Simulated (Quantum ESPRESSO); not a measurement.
Workfunction calculation of TiAl (part 1 of 3)

TiAl (slab, 6 atoms in the cell), computed with Kohn-Sham DFT of a periodic cell, PW91, SG15 PBE 1.2, no spin polarisation (Quantum ESPRESSO 7.5).

The structure derives from an entry of the Crystallography Open Database.

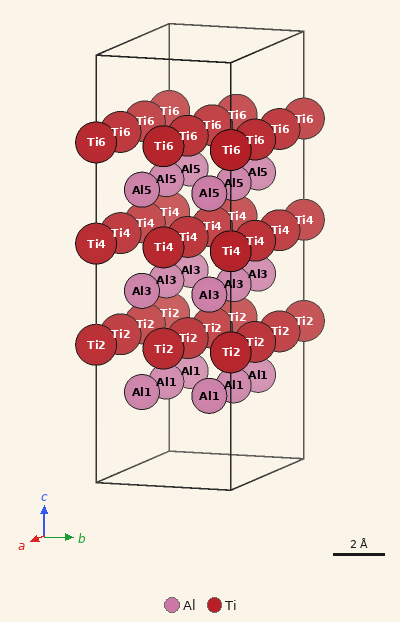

*The input geometry (spheres-only view of the 3 × 2 repeat of the cell, with the vacuum cut short, seen slightly off an axis; atoms are numbered from 1 in the order of the input). An atom can appear more than once, as a periodic image.*

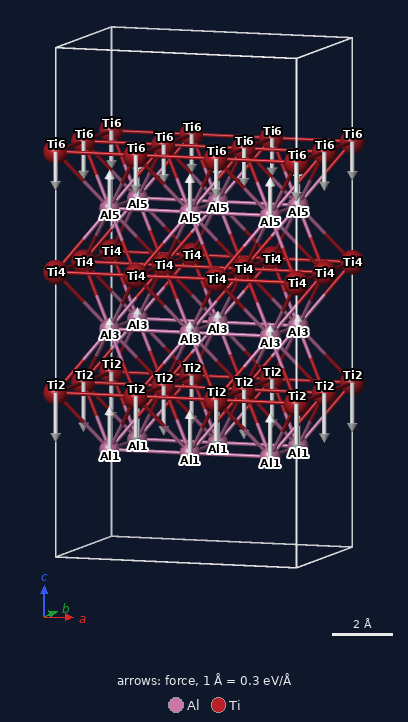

*Forces on the atoms as white arrows (ball-and-stick view of the 3 × 2 repeat of the cell, with the vacuum cut short, seen slightly off an axis; atoms are numbered from 1 in the order of the input).*

The largest act on Ti2 (0.50 eV/Å); Al1 (0.45 eV/Å); Ti6 (0.39 eV/Å); Al5 (0.39 eV/Å). The geometry is not a stationary point of this energy.

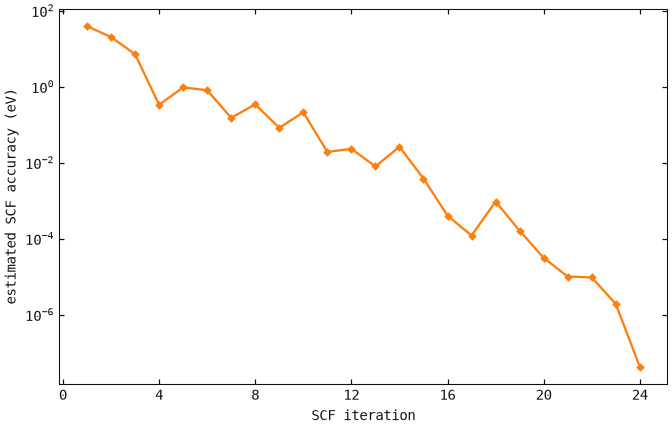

*Convergence of the self-consistent field: estimated SCF accuracy against the iteration.*

The field takes 24 iterations in all.

The input and output of the run follow.

The input
```
&CONTROL
  calculation = 'scf'
  prefix = 'pwscf'
  outdir = './tmp'
  pseudo_dir = './pseudo'
  tprnfor = .true.
  disk_io = 'low'
  tefield = .true.
  dipfield = .true.
/
&SYSTEM
  ibrav = 0
  celldm(1) = 8
  nat = 6
  ntyp = 2
  ecutwfc = 75
  nbnd = 46
  input_dft = 'pw91'
  occupations = 'smearing'
  smearing = 'fd'
  degauss = 0.00367493
  edir = 3
  emaxpos = 0.9801
  eopreg = 0.0398
  eamp = 0
/
&ELECTRONS
  conv_thr = 6d-09
  electron_maxstep = 150
  mixing_beta = 0.3
  mixing_mode = 'local-TF'
/
ATOMIC_SPECIES
Al    26.9815 Al_ONCV_PBE-1.2.upf
Ti    47.8670 Ti_ONCV_PBE-1.2.upf
CELL_PARAMETERS alat
  0.6702149916751   0.0000000000000   0.0000000000000
  0.0000000000000   0.6702149916751   0.0000000000000
  0.0000000000000   0.0000000000000   5.9402950188197
ATOMIC_POSITIONS crystal
Al     0.5000000000    0.5000000000    0.2982374169
Ti     0.0000000000    0.0000000000    0.3789424501
Al     0.5000000000    0.5000000000    0.4596474834
Ti     0.0000000000    0.0000000000    0.5403525166
Al     0.5000000000    0.5000000000    0.6210575499
Ti     0.0000000000    0.0000000000    0.7017625831
K_POINTS automatic
7 7 1 0 0 0
```

File pp_density.in
```
&INPUTPP
  prefix = 'pwscf'
  outdir = './tmp'
  filplot = 'density.dat'
  plot_num = 0
/
&PLOT
  nfile = 1
  filepp(1) = 'density.dat'
  iflag = 3
  output_format = 6
  fileout = 'density.cube'
/
```

File pp_potential.in
```
&INPUTPP
  prefix = 'pwscf'
  outdir = './tmp'
  filplot = 'potential.dat'
  plot_num = 11
/
&PLOT
  nfile = 1
  filepp(1) = 'potential.dat'
  iflag = 3
  output_format = 6
  fileout = 'potential.cube'
/
```

File pp_elf.in
```
&INPUTPP
  prefix = 'pwscf'
  outdir = './tmp'
  filplot = 'elf.dat'
  plot_num = 8
/
&PLOT
  nfile = 1
  filepp(1) = 'elf.dat'
  iflag = 3
  output_format = 6
  fileout = 'elf.cube'
/
```

Command:
```bash
OMP_NUM_THREADS=1 mpirun -n 2 pw.x -nk 2 -in pw.in > pw.out
OMP_NUM_THREADS=1 mpirun -n 1 pp.x -in pp_density.in > pp_density.out
OMP_NUM_THREADS=1 mpirun -n 1 pp.x -in pp_potential.in > pp_potential.out
OMP_NUM_THREADS=1 mpirun -n 1 pp.x -in pp_elf.in > pp_elf.out
```

Output
```
This program is part of the open-source Quantum ESPRESSO suite
     for quantum simulation of materials; please cite
         "P. Giannozzi et al., J. Phys.:Condens. Matter 21 395502 (2009);
         "P. Giannozzi et al., J. Phys.:Condens. Matter 29 465901 (2017);
         "P. Giannozzi et al., J. Chem. Phys. 152 154105 (2020);
          URL
     in publications or presentations arising from this work. More details at

     Presently no symmetry can be used with electric field

     IMPORTANT: XC functional enforced from input :
     Exchange-correlation= PW91
                           (   1   4   2   2   0   0   0)
     Any further DFT definition will be discarded
     Please, verify this is what you really want

     K-points division:     npool     =       2
     Subspace diagonalization in iterative solution of the eigenvalue problem:
     a serial algorithm will be used

     G-vector sticks info
     --------------------
     sticks:   dense  smooth     PW     G-vecs:    dense   smooth      PW
     Sum         681     681    193               119751   119751   18869

     Using Slab Decomposition

     bravais-lattice index     =            0
     lattice parameter (alat)  =       8.0000  a.u.
     unit-cell volume          =    1366.1747 (a.u.)^3
     number of atoms/cell      =            6
     number of atomic types    =            2
     number of electrons       =        69.00
     number of Kohn-Sham states=           46
     kinetic-energy cutoff     =      75.0000  Ry
     charge density cutoff     =     300.0000  Ry
     scf convergence threshold =      6.0E-09
     mixing beta               =       0.3000
     number of iterations used =            8  local-TF  mixing
     Exchange-correlation= PW91
                           (   1   4   2   2   0   0   0)

     celldm(1)=   8.000000  celldm(2)=   0.000000  celldm(3)=   0.000000
     celldm(4)=   0.000000  celldm(5)=   0.000000  celldm(6)=   0.000000

     crystal axes: (cart. coord. in units of alat)
               a(1) = (   0.670215   0.000000   0.000000 )
               a(2) = (   0.000000   0.670215   0.000000 )
               a(3) = (   0.000000   0.000000   5.940295 )

     reciprocal axes: (cart. coord. in units 2 pi/alat)
               b(1) = (  1.492059  0.000000  0.000000 )
               b(2) = (  0.000000  1.492059  0.000000 )
               b(3) = (  0.000000  0.000000  0.168342 )

     PseudoPot. # 1 for Al read from file:
     Al_ONCV_PBE-1.2.upf
     Pseudo is Norm-conserving, Zval = 11.0
     Generated using ONCVPSP code by D. R. Hamann
     Using radial grid of  602 points,  4 beta functions with:
                l(1) =   0
                l(2) =   0
                l(3) =   1
                l(4) =   1

     PseudoPot. # 2 for Ti read from file:
     Ti_ONCV_PBE-1.2.upf
     Pseudo is Norm-conserving, Zval = 12.0
     Generated using ONCVPSP code by D. R. Hamann
     Using radial grid of  602 points,  6 beta functions with:
                l(1) =   0
                l(2) =   0
                l(3) =   1
                l(4) =   1
                l(5) =   2
                l(6) =   2

     atomic species   valence    mass     pseudopotential
     Al               11.00    26.98150     Al( 1.00)
     Ti               12.00    47.86700     Ti( 1.00)

     No symmetry found

   Cartesian axes

     site n.     atom                  positions (alat units)
         1        Al     tau(   1) = (   0.3351075   0.3351075   1.7716182  )
         2        Ti     tau(   2) = (   0.0000000   0.0000000   2.2510299  )
         3        Al     tau(   3) = (   0.3351075   0.3351075   2.7304417  )
         4        Ti     tau(   4) = (   0.0000000   0.0000000   3.2098534  )
         5        Al     tau(   5) = (   0.3351075   0.3351075   3.6892651  )
         6        Ti     tau(   6) = (   0.0000000   0.0000000   4.1686768  )

     number of k points=    25  Fermi-Dirac smearing, width (Ry)=  0.0037
                       cart. coord. in units 2pi/alat
        k(    1) = (   0.0000000   0.0000000   0.0000000), wk =   0.0408163
        k(    2) = (   0.0000000   0.2131512   0.0000000), wk =   0.0816327
        k(    3) = (   0.0000000   0.4263024   0.0000000), wk =   0.0816327
        k(    4) = (   0.0000000   0.6394537   0.0000000), wk =   0.0816327
        k(    5) = (   0.2131512   0.0000000   0.0000000), wk =   0.0816327
        k(    6) = (   0.2131512   0.2131512   0.0000000), wk =   0.0816327
        k(    7) = (   0.2131512   0.4263024   0.0000000), wk =   0.0816327
        k(    8) = (   0.2131512   0.6394537   0.0000000), wk =   0.0816327
        k(    9) = (   0.2131512  -0.6394537   0.0000000), wk =   0.0816327
        k(   10) = (   0.2131512  -0.4263024   0.0000000), wk =   0.0816327
        k(   11) = (   0.2131512  -0.2131512   0.0000000), wk =   0.0816327
        k(   12) = (   0.4263024   0.0000000   0.0000000), wk =   0.0816327
        k(   13) = (   0.4263024   0.2131512   0.0000000), wk =   0.0816327
        k(   14) = (   0.4263024   0.4263024   0.0000000), wk =   0.0816327
        k(   15) = (   0.4263024   0.6394537   0.0000000), wk =   0.0816327
        k(   16) = (   0.4263024  -0.6394537   0.0000000), wk =   0.0816327
        k(   17) = (   0.4263024  -0.4263024   0.0000000), wk =   0.0816327
        k(   18) = (   0.4263024  -0.2131512   0.0000000), wk =   0.0816327
        k(   19) = (   0.6394537   0.0000000   0.0000000), wk =   0.0816327
        k(   20) = (   0.6394537   0.2131512   0.0000000), wk =   0.0816327
        k(   21) = (   0.6394537   0.4263024   0.0000000), wk =   0.0816327
        k(   22) = (   0.6394537   0.6394537   0.0000000), wk =   0.0816327
        k(   23) = (   0.6394537  -0.6394537   0.0000000), wk =   0.0816327
        k(   24) = (   0.6394537  -0.4263024   0.0000000), wk =   0.0816327
        k(   25) = (   0.6394537  -0.2131512   0.0000000), wk =   0.0816327

     Dense  grid:   119751 G-vectors     FFT dimensions: (  30,  30, 270)

     Initial potential from superposition of free atoms

     starting charge      68.4262, renormalised to      69.0000

     negative rho (up, down):  5.835E-04 0.000E+00

     Adding external electric field

     Computed dipole along edir(3) :
        Dipole                0.1154 Ry au,          0.2933 Debye
        Dipole field          0.0011 Ry au,

        Potential amp.       -0.0969 Ry
        Total length         45.6310 bohr

     Starting wfcs are random

     Self-consistent Calculation

     iteration #  1     ecut=    75.00 Ry     beta= 0.30
     Davidson diagonalization with overlap
     ethr =  1.00E-02,  avg # of iterations = 14.0

     negative rho (up, down):  5.650E-08 0.000E+00

     Adding external electric field

     Computed dipole along edir(3) :
        Dipole                0.1047 Ry au,          0.2662 Debye
        Dipole field          0.0010 Ry au,

        Potential amp.       -0.0879 Ry
        Total length         45.6310 bohr

     total energy              =    -761.80482261 Ry
     estimated scf accuracy    <       2.85913272 Ry

     iteration #  2     ecut=    75.00 Ry     beta= 0.30
     Davidson diagonalization with overlap
     ethr =  4.14E-03,  avg # of iterations =  1.0

     Adding external electric field

     Computed dipole along edir(3) :
        Dipole                0.0826 Ry au,          0.2099 Debye
        Dipole field          0.0008 Ry au,

        Potential amp.       -0.0693 Ry
        Total length         45.6310 bohr

     total energy              =    -761.71790353 Ry
     estimated scf accuracy    <       1.45017215 Ry

     iteration #  3     ecut=    75.00 Ry     beta= 0.30
     Davidson diagonalization with overlap
     ethr =  2.10E-03,  avg # of iterations =  1.2

     Adding external electric field

     Computed dipole along edir(3) :
        Dipole                0.0639 Ry au,          0.1623 Debye
        Dipole field          0.0006 Ry au,

        Potential amp.       -0.0536 Ry
        Total length         45.6310 bohr

     total energy              =    -761.74082907 Ry
     estimated scf accuracy    <       0.52131642 Ry

     iteration #  4     ecut=    75.00 Ry     beta= 0.30
     Davidson diagonalization with overlap
     ethr =  7.56E-04,  avg # of iterations =  3.6

     Adding external electric field

     Computed dipole along edir(3) :
        Dipole                0.0549 Ry au,          0.1394 Debye
        Dipole field          0.0005 Ry au,

        Potential amp.       -0.0461 Ry
        Total length         45.6310 bohr

     total energy              =    -761.75832389 Ry
     estimated scf accuracy    <       0.02432833 Ry

     iteration #  5     ecut=    75.00 Ry     beta= 0.30
     Davidson diagonalization with overlap
     ethr =  3.53E-05,  avg # of iterations = 11.0

     Adding external electric field

     Computed dipole along edir(3) :
        Dipole                0.0539 Ry au,          0.1371 Debye
        Dipole field          0.0005 Ry au,

        Potential amp.       -0.0453 Ry
        Total length         45.6310 bohr

     total energy              =    -761.76665237 Ry
     estimated scf accuracy    <       0.06970238 Ry

     iteration #  6     ecut=    75.00 Ry     beta= 0.30
     Davidson diagonalization with overlap
     ethr =  3.53E-05,  avg # of iterations =  1.0

     Adding external electric field

     Computed dipole along edir(3) :
        Dipole                0.0381 Ry au,          0.0968 Debye
        Dipole field          0.0004 Ry au,

        Potential amp.       -0.0320 Ry
        Total length         45.6310 bohr

     total energy              =    -761.76302402 Ry
     estimated scf accuracy    <       0.05866307 Ry

     iteration #  7     ecut=    75.00 Ry     beta= 0.30
     Davidson diagonalization with overlap
     ethr =  3.53E-05,  avg # of iterations =  2.0

     Adding external electric field

     Computed dipole along edir(3) :
        Dipole                0.0250 Ry au,          0.0635 Debye
        Dipole field          0.0002 Ry au,

        Potential amp.       -0.0210 Ry
        Total length         45.6310 bohr

     total energy              =    -761.76403333 Ry
     estimated scf accuracy    <       0.01108520 Ry

     iteration #  8     ecut=    75.00 Ry     beta= 0.30
     Davidson diagonalization with overlap
     ethr =  1.61E-05,  avg # of iterations =  1.0

     Adding external electric field

     Computed dipole along edir(3) :
        Dipole                0.0089 Ry au,          0.0226 Debye
        Dipole field          0.0001 Ry au,

        Potential amp.       -0.0075 Ry
        Total length         45.6310 bohr

     total energy              =    -761.76343862 Ry
     estimated scf accuracy    <       0.02498159 Ry

     iteration #  9     ecut=    75.00 Ry     beta= 0.30
     Davidson diagonalization with overlap
     ethr =  1.61E-05,  avg # of iterations =  1.0

     Adding external electric field
```

Timing: the Quantum ESPRESSO run behind this took 6.1 min (wall time) on 2 MPI ranks of Arm Neoverse V1. The host was shared, so the time is rough.
